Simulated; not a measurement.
# Which transitions make the dielectric constant of ZnS?

Wurtzite-2H (ZnS), hexagonal, space group P6₃mc (No. 186), with a = 3.811 Å and c = 6.234 Å. The response was computed with PBE, from independent transitions between the bands, on a mesh of 6 × 6 × 2 k-points, with Gaussian lines of 0.25 eV full width. The field points across the optic axis.

By the Kramers–Kronig relation, ε₂ at all energies fixes ε₁ at zero, which with the ions held still is ε∞.

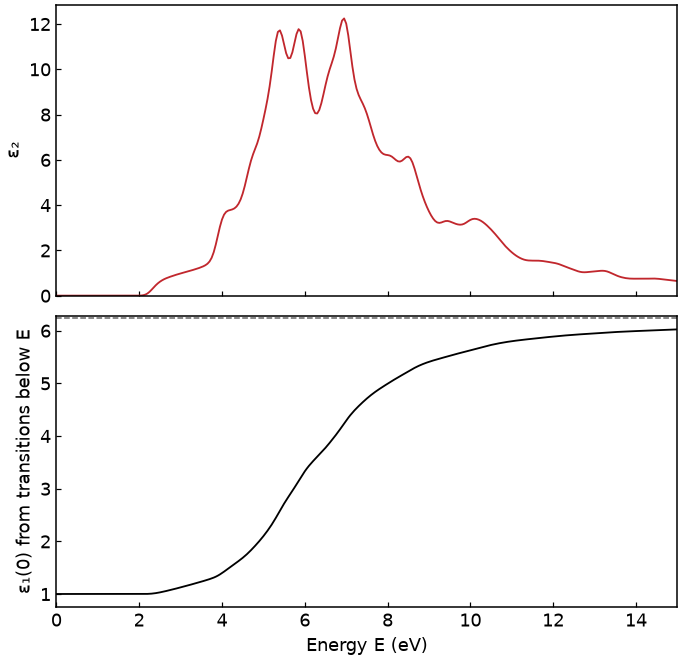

The lower curve adds up the transitions by ε₁(0) = 1 + (2/π) ∫ ε₂(E)/E dE, from zero to the energy on the axis. The dashed line marks where the run's own curve of ε₁ starts, 6.23. Half of what exceeds 1 is reached at 6.3 eV; transitions above 8 eV add 1.24. The integral ends at 6.02, so a small part comes from transitions beyond the plot. Weighted with E instead of 1/E, the same integral counts electrons: up to 15 eV it comes to 6.8 electrons for each ZnS.

Local fields, left out here, as a rule lower ε∞. The attraction between electron and hole is left out; it would move strength to lower energies. Since PBE tends to underestimate gaps, a measured ε∞ is probably lower.

The run (SCF and optical response, PBE, ZnS, 4 atoms, k-mesh 7×7×4, cutoff 420 eV, dense mesh 6×6×2) took 12 s on 4 threads of Arm Neoverse V2, shared host.
